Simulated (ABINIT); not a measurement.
# A GW chain in ABINIT: SnS2 (Berndtite-2T), part 3 of 3

How does a plane-wave GW calculation on SnS2 (Berndtite-2T) run from the first input to the gap?

ABINIT 10.8.3; PBE and many-body steps on it, plane waves. Known limits of the many-body steps: not at the basis limit; no spin-orbit coupling; coarse k mesh.

So far. Step 4 (Empty states on the mesh, 3×3×2 mesh, 819 bands): On this mesh the gap is 1.903 eV. The earlier step found 1.461 eV, so this mesh misses an edge. Step 5 (Screening, 3×3×2 mesh, 811 bands, screening to 375.5 eV): Local fields lower ε∞ by 14 %. On a Γ-centred mesh this coarse the value itself is usually too large, while a short band sum pulls it down.

The database entry behind the starting cell differs from later determinations by our own check (c about 0.5 % short), so it need not match the best structure at ambient conditions.

### 6. Self-energy, 3×3×2 mesh, 811 bands, screening to 375.5 eV

The self-energy is evaluated for the states that the input lists, and the levels follow from it, in one-shot runs by the linearised quasiparticle equation.

This step: G0W0 on PBE, plane waves, norm-conserving pseudopotentials.

Contents of run.abi:

```
acell 3*1.0 Angstrom
rprim 
  3.639000000016 -0.000000000004 0.000000000000
  -1.819500000005 3.151466444388 0.000000000000
  0.000000000000 0.000000000000 5.868000000000
ntypat 2
znucl 50 16
natom 3
typat 1 2 2
xred 
  0.000000000000 0.000000000000 0.000000000000
  0.333333333333 0.666666666667 0.250000000000
  0.666666666667 0.333333333333 0.750000000000
pp_dirpath "pseudos"
pseudos "Sn.upf, S.upf"
ecut 38
ngkpt 3 3 2
nshiftk 1
shiftk 0 0 0
kptopt 1
chksymbreak 0
istwfk *1
occopt 1
irdwfk 1
optdriver 4
nband 811
gwcalctyp 0
ecutsigx 38
symsigma 1
nkptgw 3
kptgw 
  0.0000000000 0.0000000000 0.0000000000
  0.3333333333 0.0000000000 0.5000000000
  0.0000000000 0.0000000000 0.5000000000
bdgw 
  15 19
  16 19
  16 19
ecuteps 13.8
irdscr 1
ppmodel 1
indata_prefix "in"
outdata_prefix "out"
tmpdata_prefix "tmp"
```

Command:

```console
$ OMP_NUM_THREADS=1 mpirun -n 8 abinit run.abi > log
```

Numbers of over 12 decimals in the logs are rounded to 6 here.

Log:

```text
.Version 10.8.3 of ABINIT. v10.8.2 released Aug 2026.

 Symmetries : space group P-3 m 1 (#164); Bravais hP (primitive hexag.)
[... echo of the input left out ...]
== DATASET  1 ==================================================================
-   mpi_nproc: 8, omp_nthreads: 1 (-1 if OMP is not activated)

--- !DatasetInfo
iteration_state: {dtset: 1, }
dimensions: {natom: 3, nkpt: 6, mband: 811, nsppol: 1, nspinor: 1, nspden: 1, mpw: 5155, }
cutoff_energies: {ecut:  38.0, pawecutdg:  -1.0, }
electrons: {nelect:   3.40000000E+01, charge:   0.00000000E+00, occopt:   1.00000000E+00, tsmear:   1.00000000E-02, }

 SIGMA: Calculation of the GW corrections

 Based on a program developped by R.W. Godby, V. Olevano, G. Onida, and L. Reining.
 Incorporated in ABINIT by V. Olevano, G.-M. Rignanese, and M. Torrent.
.Using double precision arithmetic ; gwpc =  8

[... cell and pseudopotentials left out ...]
--------------------------------------------------------------------------------

 ==== K-mesh for the wavefunctions ====
 Number of points in the irreducible wedge :     6
[... list of points left out ...]
 Together with 12 symmetry operations and time-reversal symmetry
 yields    18 points in the full Brillouin Zone.

 ==== Q-mesh for screening function ====
 Number of points in the irreducible wedge :     6
[... list of points left out ...]
 Together with 12 symmetry operations and time-reversal symmetry
 yields    18 points in the full Brillouin Zone.

 vcoul_init : cutoff-mode = AUXILIARY_FUNCTION
 q-points for optical limit:   1
     1)      0.000010    0.000020    0.000030
 setmesh: FFT mesh size selected  =    36x   36x   64
          total number of points  =        82944

 Number of electrons calculated from density =   34.0000; Expected =   34.0000
 average of density, n =  0.074868
 r_s =    1.4719
 omega_plasma =   26.3939 [eV]

 === KS Band Gaps ===
  >>>> For spin  1
   Minimum direct gap =   1.9668 [eV], located at k-point      :   0.0000  0.0000  0.0000
   Fundamental gap    =   1.9035 [eV], Top of valence bands at :   0.0000  0.0000  0.0000
                                       Bottom of conduction at :   0.3333  0.0000  0.5000
 SIGMA fundamental parameters:
 PLASMON POLE MODEL  1
 number of plane-waves for SigmaX                 5155
 number of plane-waves for SigmaC and W           1099
 number of plane-waves for wavefunctions          5155
 number of bands                                   811
 number of independent spin polarizations            1
 number of spinorial components                      1
 number of k-points in IBZ                           6
 number of q-points in IBZ                           6
 number of symmetry operations                      12
 number of k-points in BZ                           18
 number of q-points in BZ                           18
 number of frequencies for dSigma/dE                 9
 frequency step for dSigma/dE [eV]                0.25
 number of omega for Sigma on real axis              0
 max omega for Sigma on real axis  [eV]           0.00
 zcut for avoiding poles [eV]                     0.10

 EPSILON^-1 parameters (SCR file):
 dimension of the eps^-1 matrix on file           1099
 dimension of the eps^-1 matrix used              1099
 number of plane-waves for wavefunctions          5155
 number of bands                                   811
 number of q-points in IBZ                           6
 number of frequencies                               2
 number of real frequencies                          1
 number of imag frequencies                          1

 matrix elements of self-energy operator (all in [eV])

 Perturbative Calculation

--- !SelfEnergy_ee
iteration_state: {dtset: 1, }
kpoint     : [   0.000,    0.000,    0.000, ]
spin       : 1
KS_gap     :    1.967
QP_gap     :    2.913
Delta_QP_KS:    0.946
data: !SigmaeeData |
     Band     E0 <VxcDFT>   SigX SigC(E0)      Z dSigC/dE  Sig(E)    E-E0       E
       15   4.476 -13.684 -16.341   1.656   0.769  -0.300 -14.454  -0.770   3.705
       16   4.476 -13.684 -16.341   1.656   0.769  -0.300 -14.454  -0.770   3.705
       17   4.862 -13.523 -16.120   1.536   0.771  -0.297 -14.341  -0.817   4.044
       18   6.828 -13.103  -8.858  -4.084   0.795  -0.257 -12.975   0.129   6.957
       19   8.516 -10.943  -6.247  -4.524   0.807  -0.239 -10.804   0.139   8.655

--- !SelfEnergy_ee
iteration_state: {dtset: 1, }
kpoint     : [   0.333,    0.000,    0.500, ]
spin       : 1
KS_gap     :    2.444
QP_gap     :    3.357
Delta_QP_KS:    0.912
data: !SigmaeeData |
     Band     E0 <VxcDFT>   SigX SigC(E0)      Z dSigC/dE  Sig(E)    E-E0       E
       16   3.792 -12.736 -15.637   1.818   0.772  -0.295 -13.572  -0.836   2.955
       17   4.321 -13.384 -16.086   1.679   0.769  -0.300 -14.171  -0.787   3.534
       18   6.765 -12.867  -8.929  -3.779   0.794  -0.260 -12.741   0.125   6.890
       19   9.841 -11.001  -6.263  -4.612   0.804  -0.244 -10.899   0.102   9.944

--- !SelfEnergy_ee
iteration_state: {dtset: 1, }
kpoint     : [   0.000,    0.000,    0.500, ]
spin       : 1
KS_gap     :    3.371
QP_gap     :    4.336
Delta_QP_KS:    0.965
data: !SigmaeeData |
     Band     E0 <VxcDFT>   SigX SigC(E0)      Z dSigC/dE  Sig(E)    E-E0       E
       16   4.615 -13.802 -16.412   1.613   0.770  -0.299 -14.570  -0.768   3.847
       17   4.615 -13.802 -16.412   1.613   0.770  -0.299 -14.570  -0.768   3.847
       18   7.986 -13.896  -9.397  -4.248   0.787  -0.270 -13.699   0.197   8.183
       19   8.596 -11.147  -6.403  -4.560   0.806  -0.240 -10.999   0.148   8.745

== END DATASET(S) ==============================================================
================================================================================

 -outvars: echo values of variables after computation  --------
           etotal      0.0000000000E+00
            nband         811
             nkpt           6
          spgroup         164
 [... the other variables as echoed above ...]

 Calculation completed.
```

It took 7.7 min on 8 MPI ranks of Arm Neoverse V2, shared host; peak memory 7.5 GiB.

This step gave:

- G0W0 gap on the points computed: 2.846 eV
- starting gap on the mesh: 1.903 eV
- k of the valence top: 0, 0, 0
- k of the conduction bottom: 0.3333, 0, 0.5
- Z at the valence top: 0.771
- Z at the conduction bottom: 0.794
- least direct G0W0 gap on the computed points: 2.913 eV

The gap on the mesh goes from 1.90 eV to 2.85 eV, a correction of +0.94 eV. The start differs from the 1.46 eV found before because the two sample other k points.

Limits: finite bands, cutoff and mesh; no spin-orbit coupling; coarse k mesh. v1 is the top filled band, c1 the lowest empty one. The levels before and after the correction (eV, zero at the valence-band top of each column):

```tsv
	conduction bottom	valence top
Kohn-Sham	1.90	0.00
G0W0	2.85	0.00
```

```tsv
	level	energy (eV)
Kohn-Sham	Γ v3-v2	-0.386
Kohn-Sham	Γ v1	0.000
Kohn-Sham	Γ c1	1.967
Kohn-Sham	Γ c2	3.654
Kohn-Sham	(0.333 0 0.5) v2	-1.070
Kohn-Sham	(0.333 0 0.5) v1	-0.541
Kohn-Sham	(0.333 0 0.5) c1	1.903
Kohn-Sham	(0.333 0 0.5) c2	4.980
G0W0	Γ v3-v2	-0.339
G0W0	Γ v1	0.000
G0W0	Γ c1	2.913
G0W0	Γ c2	4.611
G0W0	(0.333 0 0.5) v2	-1.089
G0W0	(0.333 0 0.5) v1	-0.510
G0W0	(0.333 0 0.5) c1	2.846
G0W0	(0.333 0 0.5) c2	5.900
```

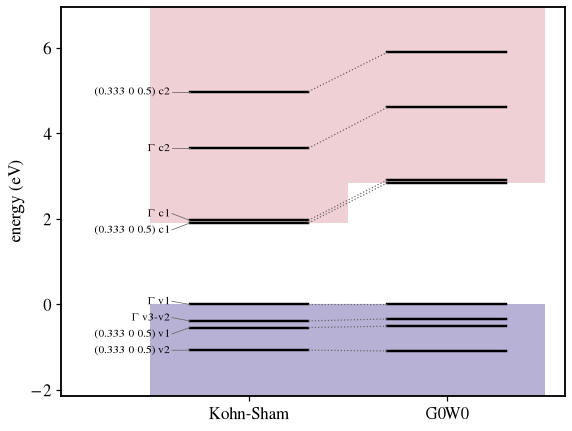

Levels before and after the correction. Shaded: valence and conduction bands.

### 7. Where the time went

Times are wall times on 8 MPI ranks of Arm Neoverse V2, shared host, good to a factor of about two.

```tsv
step	time	share	memory (GiB)
ground state	13 s	1 %	0.66
bands along the symmetry lines	18 s	2 %	0.67
empty states on the mesh	85 s	9 %	11
screening	5.3 min	36 %	4.8
self-energy	7.7 min	51 %	7.5
```

### 8. What came out

```json
{"PBE gap": "1.42 eV, indirect", "G0W0 gap on the mesh": "2.85 eV", "G0W0 gap over the zone (rigid shift)": "2.36 eV", "GW settings": "3×3×2 mesh, 811 bands, screening to 375.5 eV, Godby-Needs plasmon pole", "known limits": "not at the basis limit; no spin-orbit coupling; coarse k mesh"}
```

In words: G0W0 moves the gap on the mesh from 1.90 eV to 2.85 eV (+0.94 eV), with Z of 0.77 and 0.79 at the edges. The mesh misses the band edges by 0.49 eV in all; a rigid shift gives 2.36 eV for the zone. Local fields lower the RPA ε∞ on this mesh from 12.85 to 11.03; a Γ-centred mesh this coarse tends to raise both, most where the direct gap is narrow, while a short band sum lowers them. Only 3 of the mesh's irreducible points were corrected, so a valley elsewhere could overtake. Bands and cutoff are finite, so the gap is not at the basis limit. The miss can reach some tenths of an eV and take either sign; the mesh is an error of its own. In the G0W0 run levels were corrected at 3 k points alone, so a gap called «on the mesh» is the least over those, and an edge elsewhere would be missed. A denser mesh or path gives a starting gap of 1.42 eV: the GW mesh misses a band edge, so its gaps are not the fundamental one. The 3×3×2 mesh is coarse for this cell, which bears on the long-range parts of exchange and screening. The many-body steps are scalar-relativistic: spin-orbit coupling is not in them.

[Paths, hosts, dates, memory and timing lines, banners, echoed tables and standing remarks are left out of the program output.]

[Logs are printed without paths, hosts, clocks, repeated set-up lines and the standing remarks that a program may print on its own settings, such as how far it seeks lower states.]

[Runs of the session that timed out or met a known fault of the program may be left out.]

[Hosts, paths, dates, database ids (printed as entryN), source tags and the programs' standing remarks are cut or masked in the printed files.]

[G0W0 gaps are taken among the corrected bands and points alone; a level outside them can change the order at an edge.]

[Where the unnamed code stands beside ABINIT at settings called matched, ABINIT's density can come from a denser mesh and the files from another edition; pairs whose starting gaps differed by over 0.03 eV were left out, so agreement reads better than it is.]
